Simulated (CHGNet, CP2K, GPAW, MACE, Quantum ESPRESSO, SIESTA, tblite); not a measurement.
# Which site? A vacancy of Zr in amorphous ZrO2 at 5.20 g/cm^3 (84 atoms), by several methods

Aim: compare the energies of a vacancy of Zr at unlike sites of amorphous ZrO2 at 5.20 g/cm^3 (84 atoms), with plane waves as the reference.

Results are calculated, not measured.

### Step 1. Set-up

The cell holds 84 atoms (28 Zr and 56 O), with edges of 10.33, 10.33 and 10.33 Å. Recipe: 84 atoms (28 Zr, 56 O) placed at random at 5.2 g/cm³, melted at 5000 K for 10 ps at fixed volume with the Morse and Coulomb pair potential with partial charges (Pedone, Malavasi, Menziani, Cormack and Segre, J. Phys. Chem. B 110, 11780 (2006)). Quenched from 5000 K to 300 K at 50 K/ps and fixed volume, held 5 ps, then minimised at fixed cell. Then the atoms were relaxed with MACE MP-0b3 medium in the fixed cell.

### Step 2. The reference input

Quantum ESPRESSO 7.5: Kohn-Sham DFT, PBE, SSSP efficiency 1.3.0 pseudopotentials, plane waves. Its input, pw.in, for the unchanged cell:

```
&control
  calculation = 'scf'
  pseudo_dir = './pseudo'
  outdir = './tmp'
  disk_io = 'none'
  tprnfor = .true.
  tstress = .true.
/
&system
  ibrav = 0
  nat = 84
  ntyp = 2
  ecutwfc = 60
  ecutrho = 480
  nosym = .true.
  occupations = 'smearing'
  smearing = 'fd'
  degauss = 0.003675
/
&electrons
  conv_thr = 4.2e-07
  electron_maxstep = 100
  mixing_beta = 0.4
  mixing_mode = 'plain'
  diagonalization = 'david'
/
ATOMIC_SPECIES
Zr 91.224 Zr.upf
O 15.999 O.upf
CELL_PARAMETERS angstrom
10.32830 0.00000 0.00000
0.00000 10.32830 0.00000
0.00000 0.00000 10.32830
ATOMIC_POSITIONS crystal
Zr 0.89544 0.37703 0.53472
Zr 0.75436 0.86630 0.83641
Zr 0.68515 0.48593 0.79217
Zr 0.42294 0.54679 0.25246
[... 78 atom lines left out ...]
O 0.50509 0.68144 0.38841
O 0.57465 0.16893 0.56582
K_POINTS gamma
```

```console
$ OMP_NUM_THREADS=1 mpirun -np 4 pw.x -in pw.in > output.txt
```

Wall time 4 min (4 MPI ranks of Arm Neoverse V2, shared host); peak memory 3.8 GiB.

It converged with an r.m.s. force component of 0.14 eV/Å and a pressure of -4.2 GPa.

### Step 3. The levels

The levels share the cells and solve them as single points, though not every level runs every cell. CPU time is summed over a level's finished runs, on a host shared with the other runs, so it is rough; the force column is the median over cells of the r.m.s. difference of force components from the reference.

| level | basis or training data | k-points | runs finished | CPU time | peak memory (GiB) | force difference (meV/Å) |
| --- | --- | --- | --- | --- | --- | --- |
| QE, PBE | plane waves, SSSP efficiency, 60/480 Ry | Γ | 6 of 6 | 2.9 h | 3.8 | reference |
| CP2K double zeta, PBE | DZVP-MOLOPT-SR, GTH-PBE potentials, 600 Ry | Γ | 5 of 5 | - | - | 36 |
| GPAW dzp, PBE | dzp orbitals, PAW, h 0.18 Å | Γ | 5 of 5 | - | - | 127 |
| SIESTA DZP, PBE | DZP orbitals, shift 0.01 Ry, mesh 500 Ry | Γ | 5 of 5 | - | - | 135 |
| CP2K double zeta, PBE+D3(BJ) | DZVP-MOLOPT-SR, GTH-PBE potentials, 600 Ry | Γ | 5 of 5 | - | - | 36 |
| tblite GFN1-xTB | tight binding with its own dispersion term | Γ | 5 of 5 | - | - | 340 |
| CHGNet 0.3.0 | trained on PBE(+U) plane-wave data | - | 6 of 6 | - | - | 162 |
| MACE MP-0b3 medium | trained on PBE(+U) plane-wave data | - | 6 of 6 | - | - | 182 |

The reference's own r.m.s. force component runs from 137 to 196 meV/Å over these cells. MACE MP-0b3 medium relaxed the atoms, so in the cells that it relaxed its own forces are small, and its entry isn't an independent test there.

### Step 4. The sites

Each changed cell was relaxed with MACE MP-0b3 medium before the single points. Neighbours are the site's nearest atoms before the change.

| site | nearest atoms | their mean distance (Å) | atoms within 6 Å | largest move on relaxing (Å) | longest force left in the reference (eV/Å) |
| --- | --- | --- | --- | --- | --- |
| Zr10 | O6 | 2.17 | 63 | 0.57 | 1.09 |
| Zr25 | O7 | 2.18 | 66 | 0.71 | 0.76 |
| Zr6 | O6 | 2.11 | 67 | 1.09 | 0.68 |
| Zr11 | O8 | 2.27 | 62 | 0.42 | 0.81 |
| Zr19 | O6 | 2.15 | 65 | 0.52 | 0.73 |

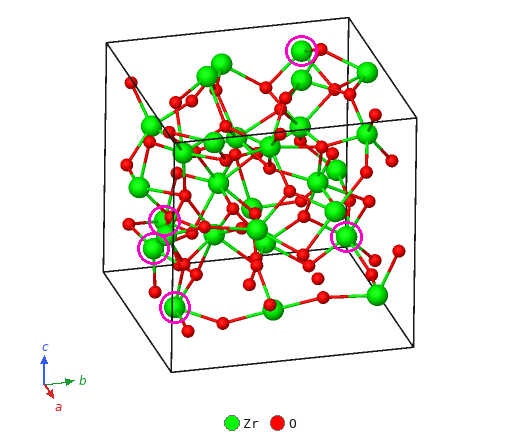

The unchanged cell with the tried sites ringed (zirconium green, oxygen red). Bonds to atoms that aren't drawn are left out. Some periodic images of atoms are drawn too.

### Step 5. Site energies

All changed cells hold the same atoms, so within one level their energies compare with no chemical potential. Energies in eV, less that of Zr10, the reference's cheapest site; the last column is the largest deviation from the reference once each row's mean is taken off.

| level | Zr10 | Zr25 | Zr6 | Zr11 | Zr19 | cheapest | largest deviation |
| --- | --- | --- | --- | --- | --- | --- | --- |
| QE, PBE | 0.00 | 1.27 | 1.33 | 1.60 | 1.68 | Zr10 | - |
| CP2K double zeta, PBE | 0.00 | 1.31 | 1.33 | 1.69 | 1.72 | Zr10 | 0.05 |
| GPAW dzp, PBE | 0.00 | 1.33 | 0.97 | 1.87 | 1.76 | Zr10 | 0.37 |
| SIESTA DZP, PBE | 0.00 | 1.27 | 0.66 | 1.75 | 1.65 | Zr10 | 0.56 |
| CP2K double zeta, PBE+D3(BJ) | 0.00 | 1.36 | 1.37 | 1.74 | 1.75 | Zr10 | 0.07 |
| tblite GFN1-xTB | 0.00 | -0.16 | 1.61 | -0.17 | 0.55 | Zr11 | 1.08 |
| CHGNet 0.3.0 | 0.00 | 0.88 | 0.96 | 1.15 | 1.25 | Zr10 | 0.33 |
| MACE MP-0b3 medium | 0.00 | 0.68 | 0.57 | 0.89 | 0.95 | Zr10 | 0.56 |

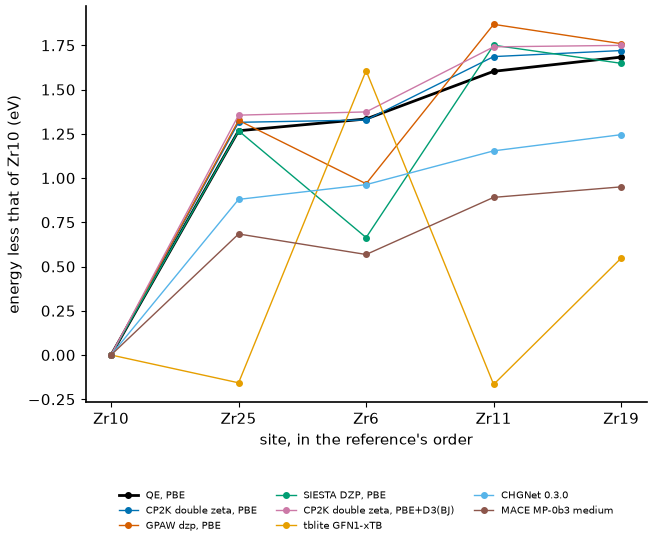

Site energies by level.

### Step 6. Outcome

In the reference the cheapest site is Zr10 (O6) and the dearest Zr19 (O6), 1.7 eV higher. 6 of the 7 other levels pick the same cheapest site; tblite GFN1-xTB picks Zr11. CP2K double zeta, PBE follows the reference most closely (0.05 eV at worst) and tblite GFN1-xTB least (1.08 eV).

The other programs at PBE deviate by 0.56 eV at most, the learned potentials by 0.33 to 0.56 eV. The reference's gap of 3.23 eV in the unchanged cell becomes 0.11 eV (Zr10), 0.06 eV (Zr25), 0.06 eV (Zr6), 0.07 eV (Zr11) and 0.02 eV (Zr19).

**Limits.** The geometries are those of MACE MP-0b3 medium; forces of up to 1.1 eV/Å remain in the reference, so relaxing in DFT would lower the energies, by amounts that can differ from site to site and can change the order. For MACE MP-0b3 medium alone these are relaxed energies. Defects interact with their periodic images. Atoms moved by over 1 Å in some relaxations, so part of the differences can come from the host's rearranging. Only 5 of the 28 Zr sites are compared. Learned potentials don't solve for electrons, so the charge or spin state of a defect can't be set in them. The quench rate of 50 K/ps is many orders above laboratory rates, so the cell is likely richer in defects and strain than a real sample. The reference samples only Γ, in a cell whose shortest periodic width is 10 Å. The reference isn't exact: its cutoffs and mesh weren't converged further here. SIESTA's automatically made basis is far from complete, and its potentials were converted by us (checked for H, C, O, Si, Ge and Ca alone). Where levels are smeared, the DFT runs use Fermi–Dirac occupations at 580 K (0.05 eV), and energies are free energies.

[Logs are printed without paths, hosts, clocks, repeated set-up lines and the standing remarks that a program may print on its own settings, such as how far it seeks lower states.]

[Hosts, paths, dates, database ids (printed as entryN), source tags and the programs' standing remarks are cut or masked in the printed files.]
